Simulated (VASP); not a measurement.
# CsI: electron bands, by element

CsI, cubic, space group Pm3̄m (No. 221), a = 4.567 Å. An LDA calculation with spin–orbit coupling by VASP (a plane-wave cutoff of 350 eV and 4 × 4 × 4 k-points). The size of the dots shows how much of each state lies on each element, as shares of the weight projected on atoms.

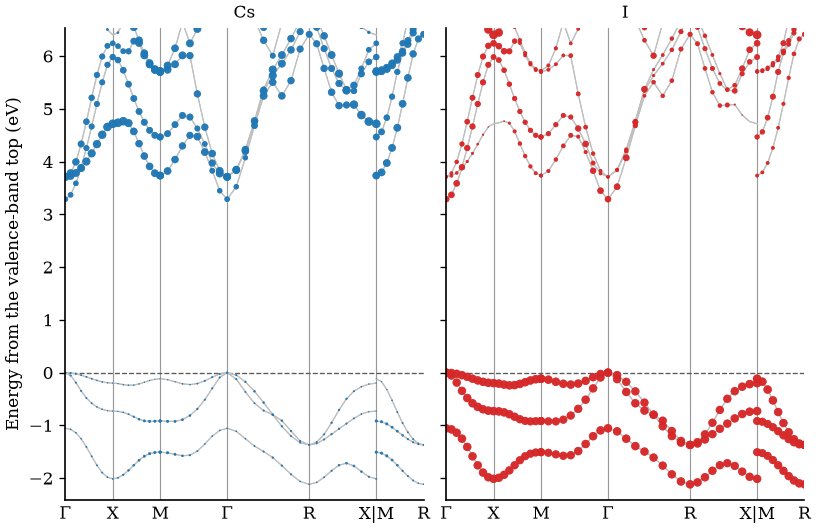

At the valence-band top, at Γ, 95 % of the weight lies on I and 5 % on Cs. At the conduction-band bottom, at Γ, 57 % of the weight lies on I and 43 % on Cs. Both band edges lie at Γ on this path. The gap is 3.29 eV and direct on this path, to within 0.01 eV. LDA as a rule gives too small a gap, so the measured one is probably larger.

Run time: 33 s on 4 MPI ranks of AMD EPYC 7R43 (Zen 3), shared host (VASP, SCF and bands, LDA, spin-orbit, CsI, 2 atoms, k-mesh 4×4×4, cutoff 350 eV).
